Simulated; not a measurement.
**Na2S: a relaxation**

The task: find the equilibrium cell of Na2S, and whether it has a gap.

Method: DFT PBE, scalar-relativistic, plane waves, PAW.

1 further run of the same task is left out (it didn't finish).

### 1 The system as given

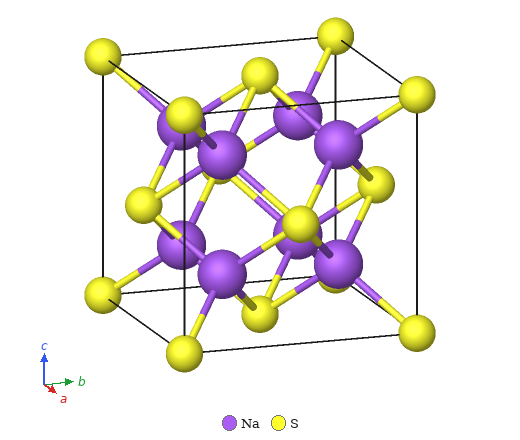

Start, viewed slightly off an axis; sodium purple, sulfur yellow. Atoms on the faces are drawn again on the opposite ones. The cell drawn here is the conventional one.

Coordinates:

```cif
data_structure
_symmetry_space_group_name_H-M 'Fm-3m'
_symmetry_Int_Tables_number 225
_cell_length_a 6.4983
_cell_length_b 6.4983
_cell_length_c 6.4983
_cell_angle_alpha 90.000
_cell_angle_beta 90.000
_cell_angle_gamma 90.000
_cell_volume 274.41
loop_
_atom_site_label
_atom_site_type_symbol
_atom_site_symmetry_multiplicity
_atom_site_Wyckoff_symbol
_atom_site_fract_x
_atom_site_fract_y
_atom_site_fract_z
_atom_site_occupancy
Na1 Na 8 c 0.25000 0.75000 0.75000 1
S1 S 4 a 0.00000 0.00000 0.00000 1
```

The structure comes from the Materials Project (structure only).

### 2 Quick check of gap, pressure and forces

The input, input.yaml:

```yaml
crystal:
  lattice:
    - [0.0, 3.2491544893, 3.2491544893]
    - [3.2491544893, 0.0, 3.2491544893]
    - [3.2491544893, 3.2491544893, 0.0]
  atoms:
    - { symbol: Na, position: [0.25, 0.25, 0.25] }
    - { symbol: Na, position: [0.75, 0.75, 0.75] }
    - { symbol: S, position: [0.0, 0.0, 0.0] }
basis:
  ecutwfc: 420
kpoints:
  mp_grid: { grid: [6, 6, 6] }
hamiltonian:
  xc: pbe
scf:
  occupations: { method: gaussian, width: 0.1 }
output:
  forces: true
  stress: true
  eigenvalues: true
```

Run with:

```
> dft run input.yaml --threads 4 --pin off --max-ram 8192MiB --backend cpu --events-out ev --progress --plain --runs-dir out
```

Log:

```text
[... 32 lines left out ...]
SCF 1 converged in 7 iterations: F = -3878.136334 eV  dr2 = 8.94e-8
SCF converged after 7 iterations
Free energy (F): -3878.136334 eV
Harris-Foulkes:  -3878.136334 eV  (|F-HF|=3.73e-8)
Internal energy: -3878.136334 eV  (E = F + TS)
E sigma→0 (E₀):  -3878.136334 eV
Fermi energy:    3.433516 eV
--- Per-component energies (eV) ---
  E_band       = -439.335307
  E_kinetic    = 349.960847
  E_local      = -2806.697000  (includes V_loc(G=0)·N_el)
  E_nonlocal   = 258.779442
  E_hartree    = 1016.295530
  E_xc         = -176.631416
  E_vxc        = -189.643036  (∫ρ·V_xc dr)
  E_paw        = -1126.528621  (= ΣΔE_a)
  E_vpaw       = -84.325163  (= ΣTr[D̂ρ^β])
  E_aug_tail   = -0.000064  (compensation charges beyond the density's cutoff)
  E_ewald      = -1393.315052
  E_smearing   = -0.000000  (= −TS)
  E_closure    = -0.000000  (closes the sum)
  Σ components = -3878.136334   (vs F -3878.136334, Δ=0.00e0)
--- Forces (eV/Å), atoms counted from 1 ---
  atom   1  Na    -0.00000000     0.00000000     0.00000000
  atom   2  Na    -0.00000000     0.00000000    -0.00000000
  atom   3  S     -0.00000000     0.00000000     0.00000000
  max |Σ_I F_I| component: 9.25e-18 eV/Å
--- Stress (GPa, compression-positive) ---
        0.964748      -0.000000      -0.000000
       -0.000000       0.964748       0.000000
        0.000000       0.000000       0.964748
  P = ⅓ Tr σ = 0.9647 GPa (9.647 kbar)
--- Band table (eV; the first three rows and the last of 16) ---
  k-point 0: bands = ["-48.1033", "-48.0905", "-20.0504", "-20.0504", "-20.0504", "-19.9934", "-19.9934", "-19.9934", "-8.0103", "2.1548", "2.1548", "2.1548", "4.7079", "9.9442", "9.9442", "9.9442"]
  k-point 1: bands = ["-48.1024", "-48.0913", "-20.0479", "-20.0468", "-20.0468", "-19.9992", "-19.9974", "-19.9974", "-7.9486", "1.5635", "2.1199", "2.1199", "5.4776", "9.5871", "10.0419", "10.0419"]
  k-point 2: bands = ["-48.1000", "-48.0936", "-20.0408", "-20.0369", "-20.0369", "-20.0131", "-20.0083", "-20.0083", "-7.8208", "0.7875", "2.0534", "2.0534", "6.5819", "8.9850", "9.5882", "9.5882"]
  k-point 15: bands = ["-48.0978", "-48.0957", "-20.0752", "-20.0657", "-20.0433", "-20.0049", "-19.9840", "-19.9804", "-7.6735", "0.8796", "1.3870", "1.5937", "6.6702", "8.8434", "10.0736", "10.1014"]
```

Wall time 0.43 s (4 threads of Arm Neoverse V1, shared host); peak memory 0.3 GiB.

Read-out: pressure 1.0 GPa, largest force 0.00 eV/Å, gap on this mesh 2.55 eV.

### 3 The relaxation

input.yaml, as its differences from that of step 2:

```diff
@@ -16,3 +16,3 @@
 scf:
-  occupations: { method: gaussian, width: 0.1 }
+  occupations: { method: gaussian, width: 0.02 }
 output:
@@ -21 +21,6 @@
   eigenvalues: true
+relax:
+  adjacent_minimum: "off"
+  f_tol: 0.005
+  max_steps: 80
+  cell: { stress_tol: 0.05 }
```

Run with:

```
> dft run input.yaml --threads 4 --pin off --max-ram 8192MiB --backend cpu --events-out ev --progress --plain --runs-dir out
```

Log:

```text
Warning: RAYON_NUM_THREADS=4 ignored (pool sized by the plan → 4); use --threads N
Engine: dft, aarch64-unknown-linux-gnu
Pseudopotentials: kind: paw
Pseudopotential: Na, paw, valence charge 9, recommended cutoff 420 eV (normal), Na.paw
Pseudopotential: S, paw, valence charge 6, recommended cutoff 420 eV (normal), S.paw
Functional definition: PBE
  parameter kappa = 0.804
  parameter beta = 0.06672455060314922
  exchange = pbe_x(kappa = kappa, mu = beta*pi^2/3)
  correlation = pbe_c(beta = beta)
Crystal: 3 atoms, lattice volume = 68.603 Å³
Basis set: ecut = 420 eV, 1363 PW (Γ), exchange–correlation on 64×64×64 points (8 copies of the dense FFT grid, shifted against one another)
Bands: 16, of which v1, the nominal top of the filled ones, is band 12 counted from 1 (11 counted from 0)
Symmetry: 48 space group operations
Space group: Fm-3m (ITA 225), of the structure as read, at distance tolerance 4.1e-5 Å
k-points: 16 of 216
Non-local potential: Na, projectors of the file, l = 0: 3, l = 1: 2, l = 2: 1
Non-local potential: S, projectors of the file, l = 0: 2, l = 1: 2, l = 2: 2
PAW form: soft (Blöchl's): semilocal exchange-correlation on the pseudo side does not see the compensation charge
PAW one-centre angular grid: Na, 110 points (default); XC on 64 Gauss nodes
PAW one-centre angular grid: S, 110 points (default); XC on 64 Gauss nodes
Initial density: superposition of atomic densities (neutral atoms: chi_scale 0, normalization atom), corrected by the library's trained network
Initial wavefunctions: pseudopotential atomic-orbital guess
Functional: x = pbe(κ = 0.804, μ = 0.2195149727645171), c = pbe(β = 0.06672455060314922)
SCF iter   1: F=—  HF=-3878.137233 eV  |F-HF|=—  |Δ(HF+E_count)|=         —  Δρ=3.26e-4  dr2=9.43e-5  ethr=1.77e-3  ⟨swp⟩=5.9  Hψ=1239  notcnv=0
preconditioner: auto → none  [insulator: Δε(μ)=2.536 eV  Ē_g=9.639 eV  σ=0.020 eV  W_gap=1.00  n_scr=14 (ndim 8)  ℏωp=12.7 eV  f_vac=0.117  D(μ)=0.00/eV (n_scr^D=0)  ε∞_Penn≈2.7]
SCF iter   2: F=—  HF=-3878.136523 eV  |F-HF|=—  |Δ(HF+E_count)|=   7.09e-4  Δρ=6.76e-4  dr2=7.25e-4  ethr=3.93e-7  ⟨swp⟩=3.0  Hψ=645  notcnv=0
SCF iter   3: F=—  HF=-3878.136327 eV  |F-HF|=—  |Δ(HF+E_count)|=   1.97e-4  Δρ=1.49e-4  dr2=2.07e-5  ethr=3.93e-7  ⟨swp⟩=2.2  Hψ=324  notcnv=0
SCF iter   4: F=—  HF=-3878.136332 eV  |F-HF|=—  |Δ(HF+E_count)|=   5.01e-6  Δρ=5.75e-5  dr2=3.50e-6  ethr=8.63e-8  ⟨swp⟩=2.8  Hψ=410  notcnv=0
SCF iter   5: F=—  HF=-3878.136338 eV  |F-HF|=—  |Δ(HF+E_count)|=   5.99e-6  Δρ=8.84e-5  dr2=1.12e-5  ethr=1.46e-8  ⟨swp⟩=2.1  Hψ=322  notcnv=0  recentre
SCF iter   6: F=—  HF=-3878.136334 eV  |F-HF|=—  |Δ(HF+E_count)|=   3.99e-6  Δρ=2.55e-5  dr2=4.03e-7  ethr=1.46e-8  ⟨swp⟩=2.0  Hψ=320  notcnv=0
SCF iter   7: F=-3878.136334 eV  HF=-3878.136334 eV  |F-HF|=3.70e-8  |Δ(HF+E_count)|=   4.43e-7  Δρ=1.10e-5  dr2=8.91e-8  ethr=4.17e-10  ⟨swp⟩=2.4  Hψ=833  notcnv=0
SCF 1 converged in 7 iterations: F = -3878.136334 eV  dr2 = 8.91e-8
relax step   1: F+E_penalty+E_count = -3878.13633394 eV  Δ(F+E_penalty+E_count) = +0.000e0 eV  max|allowed force component| = 7.710e-18 eV/Å  Δτ_max = 0.0000 Å  P = +0.965 GPa  Ω = 68.603 Å³  (7 SCF iters, dr2 threshold 1.00e-7 eV, accepted)
Crystal: 3 atoms, lattice volume = 70.210 Å³
Initial density: handed on by an earlier stage of this run
Initial wavefunctions: those handed on with the density
iter 1 solved again at ethr=8.97e-7 eV; its pass at ethr=3.10e-3 eV (dr2=2.15e-4 eV) is discarded
SCF iter   1: F=—  HF=-3878.142377 eV  |F-HF|=—  |Δ(HF+E_count)|=         —  Δρ=4.84e-4  dr2=2.18e-4  ethr=8.97e-7  ⟨swp⟩=2.0  Hψ=1617  notcnv=0
preconditioner: auto → none  [insulator: Δε(μ)=2.486 eV  Ē_g=9.562 eV  σ=0.020 eV  W_gap=1.00  n_scr=14 (ndim 8)  ℏωp=12.5 eV  f_vac=0.119  D(μ)=0.00/eV (n_scr^D=0)  ε∞_Penn≈2.7]
SCF iter   2: F=—  HF=-3878.142317 eV  |F-HF|=—  |Δ(HF+E_count)|=   6.05e-5  Δρ=2.02e-4  dr2=3.32e-5  ethr=8.97e-7  ⟨swp⟩=2.1  Hψ=407  notcnv=0
SCF iter   3: F=—  HF=-3878.142349 eV  |F-HF|=—  |Δ(HF+E_count)|=   3.27e-5  Δρ=6.75e-5  dr2=5.88e-6  ethr=1.38e-7  ⟨swp⟩=2.0  Hψ=295  notcnv=0
SCF iter   4: F=—  HF=-3878.142355 eV  |F-HF|=—  |Δ(HF+E_count)|=   5.67e-6  Δρ=3.06e-5  dr2=8.47e-7  ethr=2.45e-8  ⟨swp⟩=2.0  Hψ=320  notcnv=0
SCF iter   5: F=-3878.142355 eV  HF=-3878.142355 eV  |F-HF|=2.75e-8  |Δ(HF+E_count)|=   1.30e-7  Δρ=5.39e-6  dr2=1.54e-8  ethr=1.25e-9  ⟨swp⟩=5.0  Hψ=1036  notcnv=0
SCF 2 converged in 5 iterations: F = -3878.142355 eV  dr2 = 1.54e-8
relax step   2: F+E_penalty+E_count = -3878.14235491 eV  Δ(F+E_penalty+E_count) = -6.021e-3 eV  max|allowed force component| = 5.474e-17 eV/Å  Δτ_max = 0.0000 Å  P = +0.256 GPa  Ω = 70.210 Å³  energy of the carried Pulay correction = -3.364e-5 eV  (5 SCF iters, dr2 threshold 3.00e-7 eV, accepted)
Crystal: 3 atoms, lattice volume = 70.809 Å³
Basis set: ecut = 420 eV, 1411 PW (Γ), exchange–correlation on 64×64×64 points (8 copies of the dense FFT grid, shifted against one another)
iter 1 solved again at ethr=1.46e-7 eV; its pass at ethr=3.10e-3 eV (dr2=3.49e-5 eV) is discarded
SCF iter   1: F=—  HF=-3878.142919 eV  |F-HF|=—  |Δ(HF+E_count)|=         —  Δρ=1.73e-4  dr2=2.83e-5  ethr=1.46e-7  ⟨swp⟩=2.0  Hψ=1479  notcnv=0
preconditioner: auto → none  [insulator: Δε(μ)=2.452 eV  Ē_g=9.523 eV  σ=0.020 eV  W_gap=1.00  n_scr=14 (ndim 8)  ℏωp=12.5 eV  f_vac=0.118  D(μ)=0.00/eV (n_scr^D=0)  ε∞_Penn≈2.7]
SCF iter   2: F=—  HF=-3878.142837 eV  |F-HF|=—  |Δ(HF+E_count)|=   8.21e-5  Δρ=7.23e-5  dr2=4.51e-6  ethr=1.18e-7  ⟨swp⟩=2.1  Hψ=412  notcnv=0
SCF iter   3: F=—  HF=-3878.142841 eV  |F-HF|=—  |Δ(HF+E_count)|=   4.69e-6  Δρ=2.41e-5  dr2=7.95e-7  ethr=1.88e-8  ⟨swp⟩=2.0  Hψ=295  notcnv=0
SCF iter   4: F=-3878.142842 eV  HF=-3878.142842 eV  |F-HF|=8.07e-8  |Δ(HF+E_count)|=   7.67e-7  Δρ=1.15e-5  dr2=1.25e-7  ethr=6.83e-10  ⟨swp⟩=5.6  Hψ=1065  notcnv=0
SCF 3 converged in 4 iterations: F = -3878.142842 eV  dr2 = 1.25e-7
relax step   3: F+E_penalty+E_count = -3878.14284216 eV  Δ(F+E_penalty+E_count) = -4.873e-4 eV  max|allowed force component| = 4.125e-17 eV/Å  Δτ_max = 0.0000 Å  P = +0.012 GPa  Ω = 70.809 Å³  energy of the carried Pulay correction = -4.599e-5 eV  (4 SCF iters, dr2 threshold 1.64e-7 eV, accepted)
Initial wavefunctions: pseudopotential atomic-orbital guess (no wavefunctions were taken with the density)
iter 1 solved again at ethr=3.44e-6 eV; its pass at ethr=3.10e-3 eV (dr2=8.25e-4 eV) is discarded
SCF iter   1: F=—  HF=-3878.139224 eV  |F-HF|=—  |Δ(HF+E_count)|=         —  Δρ=3.09e-4  dr2=6.02e-6  ethr=3.44e-6  ⟨swp⟩=2.2  Hψ=1838  notcnv=0
eigensolver tolerance schedule: the retry pair's looser diagonalisation over-reported the residual by 136.01 of it (diagonalisation noise at 0.18 of the residual, at the tolerance the schedule requests for it); recorded, not acted on — ethr = c·dr2/N_el stays at c = 1.0e-1
preconditioner: auto → none  [insulator: Δε(μ)=2.458 eV  Ē_g=9.526 eV  σ=0.020 eV  W_gap=1.00  n_scr=14 (ndim 8)  ℏωp=12.5 eV  f_vac=0.117  D(μ)=0.00/eV (n_scr^D=0)  ε∞_Penn≈2.7]
SCF iter   2: F=—  HF=-3878.141877 eV  |F-HF|=—  |Δ(HF+E_count)|=   2.65e-3  Δρ=1.57e-4  dr2=2.72e-6  ethr=2.51e-8  ⟨swp⟩=2.8  Hψ=476  notcnv=0
SCF iter   3: F=—  HF=-3878.142300 eV  |F-HF|=—  |Δ(HF+E_count)|=   4.23e-4  Δρ=1.17e-4  dr2=5.37e-7  ethr=1.13e-8  ⟨swp⟩=2.0  Hψ=321  notcnv=0
SCF iter   4: F=—  HF=-3878.142860 eV  |F-HF|=—  |Δ(HF+E_count)|=   5.60e-4  Δρ=2.10e-5  dr2=5.14e-8  ethr=2.24e-9  ⟨swp⟩=3.1  Hψ=452  notcnv=0
SCF iter   5: F=—  HF=-3878.142877 eV  |F-HF|=—  |Δ(HF+E_count)|=   1.69e-5  Δρ=2.89e-6  dr2=8.02e-9  ethr=2.14e-10  ⟨swp⟩=3.0  Hψ=451  notcnv=0
SCF iter   6: F=—  HF=-3878.142877 eV  |F-HF|=—  |Δ(HF+E_count)|=   1.80e-8  Δρ=9.57e-7  dr2=1.80e-9  ethr=3.34e-11  ⟨swp⟩=2.1  Hψ=413  notcnv=0
SCF iter   7: F=—  HF=-3878.142877 eV  |F-HF|=—  |Δ(HF+E_count)|=   1.04e-9  Δρ=2.57e-7  dr2=1.31e-10  ethr=7.48e-12  ⟨swp⟩=2.0  Hψ=314  notcnv=0
SCF iter   8: F=-3878.142877 eV  HF=-3878.142877 eV  |F-HF|=4.55e-13  |Δ(HF+E_count)|=  8.32e-11  Δρ=2.31e-8  dr2=9.20e-13  ethr=1.00e-12  ⟨swp⟩=6.0  Hψ=1005  notcnv=0
SCF 4 converged in 8 iterations: F = -3878.142877 eV  dr2 = 9.20e-13
relax step   4: F+E_penalty+E_count = -3878.14287675 eV  Δ(F+E_penalty+E_count) = -3.459e-5 eV  max|allowed force component| = 4.549e-17 eV/Å  Δτ_max = 0.0000 Å  P = +0.011 GPa  Ω = 70.809 Å³  stress off target by 1.10e-2 GPa  SCF on the basis re-selected at this cell (its energy is not comparable with the rows above)  (8 SCF iters)
basis re-selected at this cell: Δ(F+E_penalty+E_count) = -3.459e-5 eV, ΔP = -0.001 GPa vs the last step (what re-selecting the basis moved, of the pressure what is left beyond the Pulay correction that the steps carried, after the strain that the cell walked since its last selection, with what the two solves' SCF thresholds leave and, on support functions, any second-order correction that the steps lacked; it is no measure of the basis error at this ecutwfc). This SCF's stress stands 1.10e-2 GPa from its target on what of the cell is left free (relax.cell.stress_tol is 5.00e-2 GPa) and its largest allowed force component is 4.55e-17 eV/Å (relax.f_tol is 5.00e-3 eV/Å): within both
SCF converged after 8 iterations
Free energy (F): -3878.142877 eV
Harris-Foulkes:  -3878.142877 eV  (|F-HF|=4.55e-13)
Internal energy: -3878.142877 eV  (E = F + TS)
E sigma→0 (E₀):  -3878.142877 eV
Fermi energy:    3.185764 eV
--- Per-component energies (eV) ---
  E_band       = -444.920091
  E_kinetic    = 349.379793
  E_local      = -2829.902379  (includes V_loc(G=0)·N_el)
  E_nonlocal   = 258.659733
  E_hartree    = 1025.306660
  E_xc         = -176.371543
  E_vxc        = -189.295081  (∫ρ·V_xc dr)
  E_paw        = -1126.526716  (= ΣΔE_a)
  E_vpaw       = -84.375441  (= ΣTr[D̂ρ^β])
  E_aug_tail   = -0.000048  (compensation charges beyond the density's cutoff)
  E_ewald      = -1378.688376
  E_smearing   = -0.000000  (= −TS)
  E_closure    = -0.000000  (closes the sum)
  Σ components = -3878.142877   (vs F -3878.142877, Δ=0.00e0)
--- Forces (eV/Å), atoms counted from 1 ---
  atom   1  Na     0.00000000     0.00000000     0.00000000
  atom   2  Na    -0.00000000    -0.00000000    -0.00000000
  atom   3  S     -0.00000000    -0.00000000    -0.00000000
  max |Σ_I F_I| component: 9.25e-18 eV/Å
--- Stress (GPa, compression-positive) ---
        0.010966      -0.000000      -0.000000
       -0.000000       0.010966      -0.000000
       -0.000000       0.000000       0.010966
  P = ⅓ Tr σ = 0.0110 GPa (0.110 kbar)
--- Band table (eV; the first three rows and the last of 16) ---
  k-point 0: bands = ["-48.3664", "-48.3553", "-20.3100", "-20.3100", "-20.3100", "-20.2586", "-20.2586", "-20.2586", "-8.1605", "1.9616", "1.9616", "1.9616", "4.4097", "9.6428", "9.6428", "9.6428"]
  k-point 1: bands = ["-48.3656", "-48.3560", "-20.3078", "-20.3068", "-20.3068", "-20.2637", "-20.2622", "-20.2622", "-8.1038", "1.3859", "1.9271", "1.9271", "5.1654", "9.2715", "9.7440", "9.7440"]
  k-point 2: bands = ["-48.3635", "-48.3580", "-20.3012", "-20.2978", "-20.2978", "-20.2761", "-20.2720", "-20.2720", "-7.9866", "0.6355", "1.8614", "1.8614", "6.2563", "8.6588", "9.3165", "9.3165"]
  k-point 15: bands = ["-48.3616", "-48.3598", "-20.3317", "-20.3235", "-20.3034", "-20.2690", "-20.2501", "-20.2470", "-7.8515", "0.7248", "1.2156", "1.4170", "6.4454", "8.5241", "9.7080", "9.7307"]
--- Relaxed structure (3 steps of the walk, 3 accepted, 1 SCFs on fresh bases) ---
  F+E_penalty+E_count = -3878.14287675 eV   max|allowed force component| = 4.549e-17 eV/Å   (the final SCF, on the basis selected at the relaxed cell)
  cell:  # Å, volume = 70.8094 Å³
    - [1.0509204817847153e-34, 3.2836251733708064, 3.2836251733708064]
    - [3.2836251733708064, 1.2419969330182999e-34, 3.2836251733708064]
    - [3.2836251733708064, 3.2836251733708064, 7.006136545231436e-35]
  atoms:
    - { symbol: Na, position: [0.25, 0.25, 0.25] }
    - { symbol: Na, position: [0.75, 0.75, 0.75] }
    - { symbol: S, position: [-2.0211061528302834e-34, 2.3586432292703715e-34, 1.7741278042155853e-34] }
```

Run time: 1.6 s. Hardware: 4 threads of Arm Neoverse V1, shared host; peak memory 0.32 GiB.

Step by step:

| step | energy from step 1 (eV/cell) | largest force component (eV/Å) | pressure (GPa) | volume (Å³) |
| --- | --- | --- | --- | --- |
| 1 | 0.0000 | 0.0000 | 0.96 | 68.60 |
| 2 | -0.0060 | 0.0000 | 0.26 | 70.21 |
| 3 | -0.0065 | 0.0000 | 0.01 | 70.81 |
| 4 | -0.0065 | 0.0000 | 0.01 | 70.81 |

Step 1 is the start. Step 4 repeats the geometry before it on a plane-wave basis chosen anew for that cell, so its energy need not be comparable with the rows above.

Lengths and angles in the start's conventional setting:

|  | before | after | change |
| --- | --- | --- | --- |
| a (Å) | 6.498 | 6.567 | +1.1 % |
| b (Å) | 6.498 | 6.567 | +1.1 % |
| c (Å) | 6.498 | 6.567 | +1.1 % |
| volume (Å³/atom) | 22.87 | 23.60 | +3.2 % |
| shortest distance (Å) | 2.814 | 2.844 | +1.1 % |
| space group (0.01 Å) | Fm-3m | Fm-3m | same |

The run keeps the 48 symmetry operations of the start, so it could not have lowered the symmetry.

(Part 1 of 2 ends here.)
